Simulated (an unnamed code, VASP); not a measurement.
## CaO (Lime): VASP beside the unnamed code

Aim: how closely do two programs agree when they are given the same cell, functional and k mesh? The cell comes out of the VASP series on this material, whose earlier steps may have relaxed, scaled or displaced it; both programs get it as it stands.

Program: the unnamed code. Level of theory: plane waves, with VASP 6.6.1 beside it; relaxation of cell and atoms at LDA and relaxation of cell and atoms at PBEsol with D3(BJ). Results are calculated unless marked as measured.

## 1. The structure

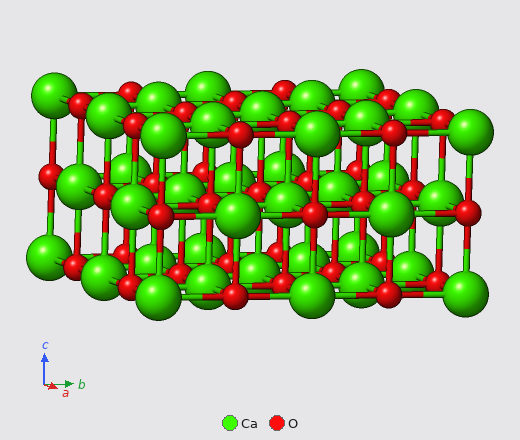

Start, viewed slightly off an axis; calcium green, oxygen red. 2×2×1 cells are drawn. This picture shows the conventional cell, with its axes. Some periodic images of atoms are drawn too.

## 2. VASP: relaxation of cell and atoms, LDA

The relaxed volume is the usual yardstick between codes: its relative difference is about their pressure difference at one cell divided by the bulk modulus.

Lines of VASP's logs that name or quote its potential files are left out.

Contents of INCAR:

```
SYSTEM = CaO
PREC = Accurate
ENCUT = 520
EDIFF = 1E-06
NELM = 100
ISMEAR = 0
SIGMA = 0.03
LREAL = .FALSE.
ALGO = Normal
GGA = CA
NBANDS = 14
LORBIT = 11
LWAVE = .FALSE.
LCHARG = .FALSE.
KPAR = 4
IBRION = 2
NSW = 50
ISIF = 3
EDIFFG = -0.006
```

Contents of POSCAR:

```
CaO
1.0
    0.0000000000      2.3596299037      2.3596299037
    2.3596299037      0.0000000000      2.3596299037
    2.3596299037      2.3596299037      0.0000000000
Ca O
1 1
Direct
    0.0000000000      0.0000000000      0.0000000000
    0.5000000000      0.5000000000      0.5000000000
```

Contents of KPOINTS:

```
Automatic mesh
0
Gamma
8 8 8
0 0 0
```

Potentials, in the order of the species: Ca_sv and O (LDA family, release 64).

Run with:

```
$ mpirun -np 4 vasp_std
```

Numbers of over 12 decimals in the logs are rounded to 6 here.

The log of the run:

```text
[banner, memory and clock lines left out]
running    4 mpi-ranks, on    1 nodes
 distrk:  each k-point on    1 cores,    4 groups
 distr:  one band on    1 cores,    1 groups

 POSCAR found type information on POSCAR CaO
 POSCAR found :  2 types and       2 ions
 LDA part: xc-table for (Slater(with rela. corr.)+CA(PZ))
 , standard interpolation
 POSCAR, INCAR and KPOINTS ok, starting setup
 FFT: planning ... GRIDC
 FFT: planning ... GRID_SOFT
 FFT: planning ... GRID
 WAVECAR not read
 entering main loop
       N       E                     dE             d eps       ncg     rms          rms(c)
DAV:   1     0.123175853392E+03    0.12318E+03   -0.86903E+03   820   0.118E+03
DAV:   2    -0.105312782012E+02   -0.13371E+03   -0.12525E+03  1036   0.306E+02
DAV:   3    -0.157840562750E+02   -0.52528E+01   -0.52214E+01   902   0.629E+01
DAV:   4    -0.159345497333E+02   -0.15049E+00   -0.15038E+00  1192   0.929E+00
DAV:   5    -0.159366085729E+02   -0.20588E-02   -0.20583E-02   942   0.104E+00    0.846E+00
DAV:   6    -0.143508410278E+02    0.15858E+01   -0.54452E+00   856   0.233E+01    0.363E+00
DAV:   7    -0.142547486759E+02    0.96092E-01   -0.51773E-01  1020   0.748E+00    0.176E+00
DAV:   8    -0.142215357039E+02    0.33213E-01   -0.74687E-02   960   0.285E+00    0.284E-01
DAV:   9    -0.142209939525E+02    0.54175E-03   -0.60003E-03  1022   0.558E-01    0.103E-01
DAV:  10    -0.142211473509E+02   -0.15340E-03   -0.34475E-04   962   0.223E-01    0.420E-02
DAV:  11    -0.142211201168E+02    0.27234E-04   -0.50461E-05  1136   0.833E-02    0.631E-03
DAV:  12    -0.142211197482E+02    0.36861E-06   -0.40863E-06   878   0.209E-02
   1 F= -.14221120E+02 E0= -.14221120E+02  d E =-.142211E+02
 curvature:   0.00 expect dE= 0.000E+00 dE for cont linesearch  0.000E+00
 trial: gam= 0.00000 g(F)=  0.265E-59 g(S)=  0.498E-07 ort = 0.000E+00 (trialstep = 0.100E+01)
 search vector abs. value=  0.499E-07
 reached required accuracy - stopping structural energy minimisation
```

From OUTCAR (step 2):

```text
ion  position               nearest neighbor table
   1  0.000  0.000  0.000-   2 2.36   2 2.36   2 2.36   2 2.36   2 2.36   2 2.36
   2  0.500  0.500  0.500-   1 2.36   1 2.36   1 2.36   1 2.36   1 2.36   1 2.36

  LATTYP: Found a face centered cubic cell.
 ALAT       =     4.7192598074

 Subroutine GETGRP returns: Found 48 space group operations
 (whereof 48 operations were pure point group operations)

The static configuration has the point symmetry O_h .

 Found     29 irreducible k-points:

   k-points           NKPTS =     29   k-points in BZ     NKDIM =     29   number of bands    NBANDS=     14

   dimension x,y,z NGX =    28 NGY =   28 NGZ =   28
   dimension x,y,z NGXF=    56 NGYF=   56 NGZF=   56

   ENCUT  =  520.0 eV  38.22 Ry    6.18 a.u.   6.20  6.20  6.20*2*pi/ulx,y,z

   NELECT =      16.0000    total number of electrons

 k-points in reciprocal lattice and weights: Automatic mesh
   0.00000000  0.00000000  0.00000000       0.002
   0.12500000  0.00000000  0.00000000       0.016
   0.25000000  0.00000000  0.00000000       0.016
   0.37500000  0.00000000  0.00000000       0.016
   0.50000000  0.00000000  0.00000000       0.008
   0.12500000  0.12500000  0.00000000       0.012
   0.25000000  0.12500000  0.00000000       0.047
   0.37500000  0.12500000  0.00000000       0.047
   0.50000000  0.12500000  0.00000000       0.047
[...]
-0.37500000  0.50000000  0.12500000       0.023
  -0.25000000  0.50000000  0.25000000       0.012

 average (electrostatic) potential at core
       1 -43.2374       2 -71.1011

 E-fermi :   2.5617

 k-point     1 :       0.0000    0.0000    0.0000
  band No.  band energies     occupation
    ...
      4     -15.5084      2.00000
      5     -12.9744      2.00000
      6       2.3422      2.00000
      7       2.3422      2.00000
      8       2.3422      2.00000
      9       7.3615      0.00000
     10       8.5739      0.00000
     11       8.5739      0.00000
     12       8.5739      0.00000
     13      10.2360      0.00000
    ...

 k-point     2 :       0.1250    0.0000    0.0000
  band No.  band energies     occupation
    ...
      4     -15.5181      2.00000
      5     -12.6728      2.00000
      6       1.7729      2.00000
      7       2.1028      2.00000
      8       2.1028      2.00000
      9       8.0545      0.00000
     10       8.5393      0.00000
     11       8.8642      0.00000
     12       8.8642      0.00000
     13      10.6477      0.00000
    ...

 k-point     3 :       0.2500    0.0000    0.0000
  band No.  band energies     occupation
    ...
      4     -15.5412      2.00000
      5     -12.1034      2.00000
      6       0.6973      2.00000
      7       1.5958      2.00000
      8       1.5958      2.00000
      9       8.6281      0.00000
     10       9.5385      0.00000
     11       9.6286      0.00000
     12       9.6286      0.00000
     13      11.6317      0.00000
    ...

  Total        0.0008292      0.0008292      0.0008292      0.0000000      0.0000000     -0.0000000
  in kB        0.0505596      0.0505596      0.0505596      0.0000000      0.0000000     -0.0000000
  external PRESSURE =       0.0505596 kB  Pullay stress =       0.0000000 kB

  energy-cutoff  :      520.00
  volume of cell :       26.28
      direct lattice vectors                 reciprocal lattice vectors
     0.000000000  2.359629904  2.359629904    -0.211897637  0.211897637  0.211897637
     2.359629904  0.000000000  2.359629904     0.211897637 -0.211897637  0.211897637
     2.359629904  2.359629904  0.000000000     0.211897637  0.211897637 -0.211897637

 POSITION                                       TOTAL-FORCE (eV/Angst)
 -----------------------------------------------------------------------------------
      0.00000      0.00000      0.00000        -0.000000     -0.000000      0.000000
      2.35963      2.35963      2.35963         0.000000      0.000000     -0.000000
 -----------------------------------------------------------------------------------
    total drift:                                0.000000      0.000000      0.000000

  FREE ENERGIE OF THE ION-ELECTRON SYSTEM (eV)
  ---------------------------------------------------
  free  energy   TOTEN  =       -14.2211197482 eV

  energy  without entropy=      -14.2211197482  energy(sigma->0) =      -14.22111975

 reached required accuracy - stopping structural energy minimisation

 total charge
# of ion       s       p       d       tot
------------------------------------------
    1        2.045   5.884   0.338   8.267
    2        1.540   3.449   0.000   4.989
--------------------------------------------------
tot          3.586   9.332   0.338  13.256

[... 3 further parts left out ...]
```

CONTCAR:

```
CaO
   1.00000000000000
     0.0000000000000000    2.3596299037000001    2.3596299037000001
     2.3596299037000001    0.0000000000000000    2.3596299037000001
     2.3596299037000001    2.3596299037000001    0.0000000000000000
  Ca              O
     1     1
Direct
     0.0000000000000000    0.0000000000000000    0.0000000000000000
     0.5000000000000000    0.5000000000000000    0.5000000000000000
```

## 3. The unnamed code: relaxation of cell and atoms, LDA

The unnamed code runs on its default PAW (the set named soft_2) files.

The same cell, functional (in two slightly different forms), mesh and smearing now go to the unnamed code, which takes its cutoff from its data sets.

Contents of input.yaml:

```yaml
crystal:
  lattice:
    - [0.0, 2.3596299037, 2.3596299037]
    - [2.3596299037, 0.0, 2.3596299037]
    - [2.3596299037, 2.3596299037, 0.0]
  atoms:
    - { symbol: Ca, position: [0.0, 0.0, 0.0] }
    - { symbol: O, position: [0.5, 0.5, 0.5] }
hamiltonian:
  xc: lda
  pseudopotentials: { kind: paw }
kpoints:
  mp_grid: { grid: [8, 8, 8] }
scf:
  occupations: { method: gaussian, width: 0.03 }
relax:
  f_tol: 0.01
  max_steps: 60
  cell: { stress_tol: 0.05 }
output:
  forces: true
  stress: true
```

Run with:

```
$ dft run input.yaml --threads 4 --pin off --max-ram 9216MiB --backend cpu --events-out ev --progress --plain --runs-dir out
```

The log of the run:

```text
Engine: dft, aarch64-unknown-linux-gnu
Pseudopotentials: kind: paw
Pseudopotential: Ca, paw, valence charge 10, recommended cutoff 420 eV (normal), Ca.paw
Pseudopotential: O, paw, valence charge 6, recommended cutoff 420 eV (normal), O.paw
Functional definition: SPW92
  exchange = slater_x
  correlation = pw_c
Crystal: 2 atoms, lattice volume = 26.276 Å³
Basis set: ecut = 420 eV, 531 PW (Γ)
Bands: 12, of which v1, the nominal top of the filled ones, is band 8 counted from 1 (7 counted from 0)
Symmetry: 48 space group operations
Space group: Fm-3m (ITA 225), of the structure as read, at distance tolerance 3.0e-5 Å
k-points: 29 of 512
Non-local potential: Ca, projectors of the file, l = 0: 3, l = 1: 2, l = 2: 2
Non-local potential: O, projectors of the file, l = 0: 2, l = 1: 2, l = 2: 1
PAW form: soft (Blöchl's): semilocal exchange-correlation on the pseudo side does not see the compensation charge
PAW frozen core: Ca, regenerated for the run's functional, and the local potential with it (the file was generated under x = pbe(κ = 0.804, μ = 0.219515), c = pbe(β = 0.066725))
PAW frozen core: O, regenerated for the run's functional, and the local potential with it (the file was generated under x = pbe(κ = 0.804, μ = 0.219515), c = pbe(β = 0.066725))
PAW one-centre angular grid: Ca, 110 points (default); XC on 64 Gauss nodes
PAW one-centre angular grid: O, 110 points (default); XC on 64 Gauss nodes
Initial density: superposition of atomic densities (neutral atoms: chi_scale 0, normalization atom), corrected by the library's trained network
Initial wavefunctions: pseudopotential atomic-orbital guess
Functional: x = slater, c = lda
SCF iter   1: F=—  HF=-2331.658330 eV  |F-HF|=—  |Δ(HF+E_count)|=         —  Δρ=1.68e-2  dr2=7.18e-2  ethr=1.77e-3  ⟨swp⟩=7.3  Hψ=2428  notcnv=0
preconditioner: auto → none  [insulator: Δε(μ)=3.194 eV  Ē_g=18.005 eV  σ=0.030 eV  W_gap=1.00  n_scr=8 (ndim 8)  ℏωp=27.1 eV  f_vac=0.000  D(μ)=0.00/eV (n_scr^D=0)  ε∞_Penn≈3.3]
SCF iter   2: F=—  HF=-2331.650535 eV  |F-HF|=—  |Δ(HF+E_count)|=   7.79e-3  Δρ=1.48e-2  dr2=4.47e-2  ethr=4.48e-4  ⟨swp⟩=2.0  Hψ=789  notcnv=0
SCF iter   3: F=—  HF=-2331.639487 eV  |F-HF|=—  |Δ(HF+E_count)|=   1.10e-2  Δρ=2.54e-3  dr2=1.03e-3  ethr=2.79e-4  ⟨swp⟩=2.0  Hψ=551  notcnv=0
SCF iter   4: F=—  HF=-2331.639184 eV  |F-HF|=—  |Δ(HF+E_count)|=   3.03e-4  Δρ=5.21e-4  dr2=1.97e-5  ethr=6.45e-6  ⟨swp⟩=3.0  Hψ=668  notcnv=0
SCF iter   5: F=—  HF=-2331.639178 eV  |F-HF|=—  |Δ(HF+E_count)|=   5.15e-6  Δρ=1.22e-4  dr2=3.28e-6  ethr=1.23e-7  ⟨swp⟩=3.0  Hψ=580  notcnv=0
SCF iter   6: F=-2331.639178 eV  HF=-2331.639178 eV  |F-HF|=2.09e-8  |Δ(HF+E_count)|=   8.19e-7  Δρ=1.29e-5  dr2=3.21e-8  ethr=6.25e-10  ⟨swp⟩=3.0  Hψ=1331  notcnv=0
SCF 1 converged in 6 iterations: F = -2331.639178 eV  dr2 = 3.21e-8
  greatest PAW one-centre occupation: 0.996 electrons in one spin orbital (limit 2), on the Ca atom at site 0 (counted from 0), in its partial waves of l = 0
relax step   1: F+E_penalty+E_count = -2331.63917760 eV  Δ(F+E_penalty+E_count) = +0.000e0 eV  max|allowed force component| = 1.157e-29 eV/Å  Δτ_max = 0.0000 Å  P = -0.922 GPa  Ω = 26.276 Å³  (6 SCF iters, dr2 threshold 1.00e-7 eV, accepted)
[...]
relax step   2: F+E_penalty+E_count = -2331.64051643 eV  Δ(F+E_penalty+E_count) = -1.339e-3 eV  max|allowed force component| = 9.598e-30 eV/Å  Δτ_max = 0.0000 Å  P = +0.147 GPa  Ω = 26.066 Å³  energy of the carried Pulay correction = +8.246e-4 eV  (4 SCF iters, dr2 threshold 2.00e-7 eV, accepted)
[...]
relax step   3: F+E_penalty+E_count = -2331.64041651 eV  Δ(F+E_penalty+E_count) = +9.992e-5 eV  max|allowed force component| = 6.048e-30 eV/Å  Δτ_max = 0.0000 Å  P = -0.002 GPa  Ω = 26.095 Å³  energy of the carried Pulay correction = +7.118e-4 eV  (4 SCF iters, dr2 threshold 5.38e-8 eV, accepted)
[...]
relax step   4: F+E_penalty+E_count = -2331.63973571 eV  Δ(F+E_penalty+E_count) = +6.808e-4 eV  max|allowed force component| = 5.818e-30 eV/Å  Δτ_max = 0.0000 Å  P = -0.046 GPa  Ω = 26.095 Å³  stress off target by 4.56e-2 GPa  SCF on the basis re-selected at this cell (its energy is not comparable with the rows above)  (5 SCF iters)
basis re-selected at this cell: Δ(F+E_penalty+E_count) = +6.808e-4 eV, ΔP = -0.044 GPa vs the last step (what re-selecting the basis moved, of the pressure what is left beyond the Pulay correction that the steps carried, after the strain that the cell walked since its last selection, with what the two solves' SCF thresholds leave and, on support functions, any second-order correction that the steps lacked; it is no m [...]
SCF converged after 5 iterations
Free energy (F): -2331.639736 eV
Harris-Foulkes:  -2331.639736 eV  (|F-HF|=1.00e-11)
Internal energy: -2331.639736 eV  (E = F + TS)
E sigma→0 (E₀):  -2331.639736 eV
Fermi energy:    9.716625 eV
--- Per-component energies (eV) ---
  E_band       = -91.684040
  E_kinetic    = 455.912888
  E_local      = -860.302826  (includes V_loc(G=0)·N_el)
  E_nonlocal   = 117.005299
  E_hartree    = 282.519050
  E_xc         = -210.276989
  E_vxc        = -266.602216  (∫ρ·V_xc dr)
  E_paw        = -963.424509  (= ΣΔE_a)
  E_vpaw       = -102.737796  (= ΣTr[D̂ρ^β])
  E_aug_tail   = 0.002488  (compensation charges beyond the density's cutoff)
  E_ewald      = -1153.455224
  E_core_change = 0.380087  (= ΣΔE_core)
  E_smearing   = -0.000000  (= −TS)
  E_closure    = 0.000000  (closes the sum)
  Σ components = -2331.639736   (vs F -2331.639736, Δ=0.00e0)
--- Forces (eV/Å), atoms counted from 1 ---
  atom   1  Ca    -0.00000000     0.00000000     0.00000000
  atom   2  O      0.00000000    -0.00000000    -0.00000000
  max |Σ_I F_I| component: 1.15e-29 eV/Å
--- Stress (GPa, compression-positive) ---
       -0.045570       0.000000      -0.000000
       -0.000000      -0.045570      -0.000000
        0.000000      -0.000000      -0.045570
  P = ⅓ Tr σ = -0.0456 GPa (-0.456 kbar)
--- Relaxed structure (3 steps of the walk, 3 accepted, 1 SCFs on fresh bases) ---
  F+E_penalty+E_count = -2331.63973571 eV   max|allowed force component| = 5.818e-30 eV/Å   (the final SCF, on the basis selected at the relaxed cell)
  cell:  # Å, volume = 26.0946 Å³
    - [0, 2.354184, 2.354184]
    - [2.354184, 0, 2.354184]
    - [2.354184, 2.354184, 0]
  atoms:
    - { symbol: Ca, position: [0, 0, 0] }
    - { symbol: O, position: [0.5, 0.5, 0.5] }
```

Run time: 0.91 s. Hardware: 4 threads of Arm Neoverse V1, shared host; peak memory 0.32 GiB; 2.6 s of CPU time.

## 4. Side by side

Known differences besides the PAW data sets themselves: the two LDA forms differ slightly; both relaxations stop at a tolerance, which leaves soft axes loose, and VASP keeps its plane-wave basis; the cutoff is 420 eV in the unnamed code and 520 eV in VASP; the unnamed code makes its cores anew for this functional, VASP keeps those of its LDA data sets; the unnamed code adds a Pulay correction to the stress that steers its cell, VASP none. Total energies have different zeros and are not compared.

The two programs side by side:

| quantity | unnamed code | VASP | difference |
| --- | --- | --- | --- |
| volume (Å³) | 26.09 | 26.28 | -0.69 % |
| edge a after relaxation, in the typed setting (Å) | 3.329 | 3.337 | -0.23 % |

The walks stopped with -0.05 GPa left in the unnamed code and 0.01 GPa in VASP; each walk ends within a tolerance, so the volume difference is uncertain by about these residues over the bulk modulus, most in soft cells.

[end of part 1 of 2]

[Lines on the potential files, build, host, timing and source positions are cut from VASP's logs without a mark.]

[Logs are printed without paths, hosts, clocks, repeated set-up lines and the standing remarks that a program may print on its own settings, such as how far it seeks lower states.]

[Hosts, paths, dates, database ids (printed as entryN), source tags and the programs' standing remarks are cut or masked in the printed files.]
